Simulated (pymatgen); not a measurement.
# CdNH₄Cl₃: X-ray and neutron lines compared

CdNH₄Cl₃ (space group Pnma, No. 62), a = 9.168 Å, b = 4.024 Å and c = 14.676 Å (computed by DFT). The two patterns below are simulations from the same structure, for Cu Kα₁ radiation (1.5406 Å) and neutrons of 1.494 Å (without magnetic scattering). The axis d doesn’t depend on the wavelength, so lines of the same planes stand at the same place.

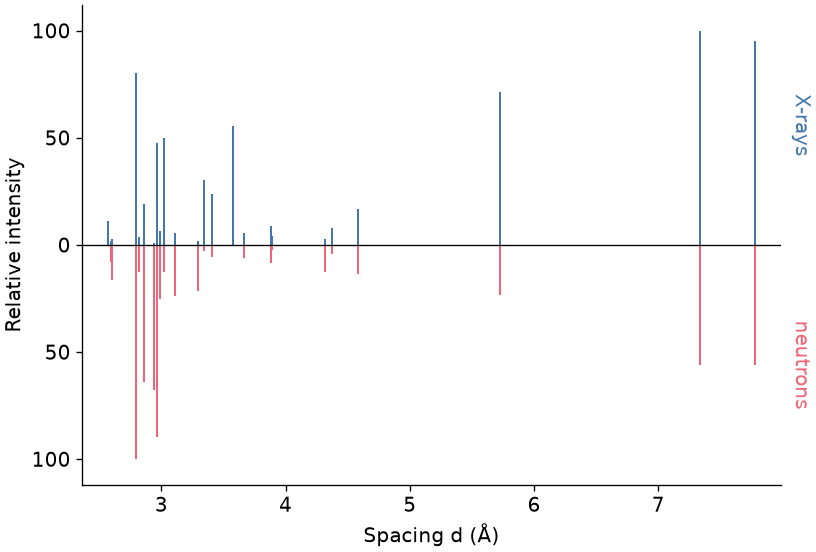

In the range that both cover, (002) (d = 7.338 Å) is the strongest line with X-rays and (212) (d = 2.796 Å) with neutrons. (113) goes from 1 % with X-rays to 68 % with neutrons. (102) goes from 71 % with X-rays to 23 % with neutrons. X-rays scatter from electrons, so Cd with 48 of them outweighs H with 1, and the atoms' scattering falls off towards small d. Neutrons scatter from nuclei, without such a fall-off, and with scattering lengths that have nothing to do with the number of electrons: 4.9 fm for Cd, 9.6 fm for Cl, 9.4 fm for N and −3.7 fm for H. The negative sign of H means a phase opposite to that of the other nuclei. The X-ray pattern was computed with the atoms at rest, the neutron pattern with B factors of 1.1 to 1.9 Å². Both patterns are scaled to their strongest line in the range shown; lines under about 0.5 % are missing. The run says nothing on whether this crystal structure is the stable one.

Measured cost of the runs behind these results (pymatgen, CdH4NCl3), all on 1 thread of Arm Neoverse V2, shared host:

| run | wall time |
| --- | --- |
| X-ray powder pattern | 1.2 s |
| neutron powder pattern | 1.2 s |
